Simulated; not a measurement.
# Single-point calculation, with input and output: CH$_{4}$AlClO

- system: CH$_{4}$AlClO
- method: RKS B97M-V/def2-TZVPP

The geometry comes from this level: PBE0-D4/def2-TZVP.

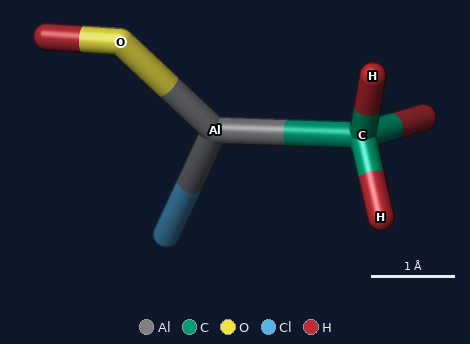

The structure as given in the input (stick view, seen at a tilt). Sticks mark near contacts. Bond lengths as drawn: Al–C 1.93 Å, Al–Cl 2.10 Å, Al–O 1.69 Å, C–H 1.09 Å and H–O 0.96 Å.

Input file
```yaml
crystal:
  periodic: [false, false, false]
  atoms:
    - {symbol: Al, position_ang: [-0.447130, -0.554506, 0.153182]}
    - {symbol: C, position_ang: [0.249819, 0.163187, -1.496673]}
    - {symbol: O, position_ang: [-1.606270, 0.291601, 1.043886]}
    - {symbol: Cl, position_ang: [0.209469, -2.409470, 0.899961]}
    - {symbol: H, position_ang: [1.333981, 0.292712, -1.436708]}
    - {symbol: H, position_ang: [-0.200279, 1.129428, -1.732701]}
    - {symbol: H, position_ang: [0.057963, -0.519545, -2.329105]}
    - {symbol: H, position_ang: [-1.975506, -0.033312, 1.863735]}
basis:
  gaussian: {orbitals: def2-TZVPP}
hamiltonian: {xc: {name: B97M-V}}
```

Run as:
```bash
dft run in.yaml --threads 4 --pin off --events-out ev --progress --plain --max-ram 9574MiB
```

The program's output
```
Functional definition: B97M-V
  name "B97M-V"
  cite "Mardirossian & Head-Gordon, J. Chem. Phys. 142, 074111 (2015) doi:10.1063/1.4907719"
  cite "Becke, J. Chem. Phys. 107, 8554 (1997) doi:10.1063/1.475007"
  cite "Vydrov & Van Voorhis, J. Chem. Phys. 133, 244103 (2010) doi:10.1063/1.3521275"
  # Of w^i u^j: cxij and so on, Table III.
  parameter cx00 = 1.000
  parameter cx01 = 1.308
  parameter cx02 = 1.901
  parameter cx10 = 0.416
  parameter cx11 = 3.070
  parameter css00 = 1.000
  parameter css02 = -1.855
  parameter css10 = -5.668
  parameter css32 = -20.497
  parameter css42 = -20.364
  parameter cos00 = 1.000
  parameter cos01 = 1.573
  parameter cos03 = -6.298
  parameter cos10 = 2.535
  parameter cos32 = -6.427
  parameter b = 6.0
  parameter c = 0.01
  gx(w, u) = cx00 + cx01*u + cx02*u^2 + (cx10 + cx11*u)*w
  gss(w, u) = css00 + css02*u^2 + css10*w + (css32*w^3 + css42*w^4)*u^2
  gos(w, u) = cos00 + cos01*u + cos03*u^3 + cos10*w + cos32*w^3*u^2
  exchange = spin_sum(e_x_unif_s*gx(b97_w, b97_u_x))
  correlation = spin_sum(e_c_pw_mod_same_spin*gss(b97_w, b97_u_same))
      + integral(e_c_pw_mod_opposite_spin*gos(b97_w_opposite, b97_u_opposite)) + vv10(b, c)
1130 factors; their error is unknown
mean field evaluation 1: about -22256.6134 eV, gradient 8.1e1 eV
mean field evaluation 2: about -22219.0602 eV, gradient 1.5e2 eV
mean field evaluation 4: about -22269.1905 eV, gradient 1.0e1 eV
mean field evaluation 8: about -22269.4432 eV, gradient 2.3e-1 eV
mean field evaluation 16: about -22269.4234 eV, gradient 3.6e-4 eV
mean field -22269.42342919 eV, -818.3862162654 hartree, gradient 2.0e-5 eV, S^2 0.000000; 0 other end points of the search recorded, 0 dependent functions left out
reference -22269.42348892 eV, -818.3862184605 hartree; 24, 24 occupied and 178, 178 virtual orbitals, 1130 factors
Total energy: -22269.42348892 eV, -818.3862184605 hartree
```

Results in brief

| quantity | value |
| --- | --- |
| outcome | converged |
| total energy | −22269.4235 eV |
| SCF solution under orbital rotations | stable |
| hardware | 4 threads of Intel Xeon @ 2.50GHz, 180 GiB of memory available, shared host |
| wall time | 7.5 s (CPU time 26 s) |
| peak memory | 0.49 GiB |
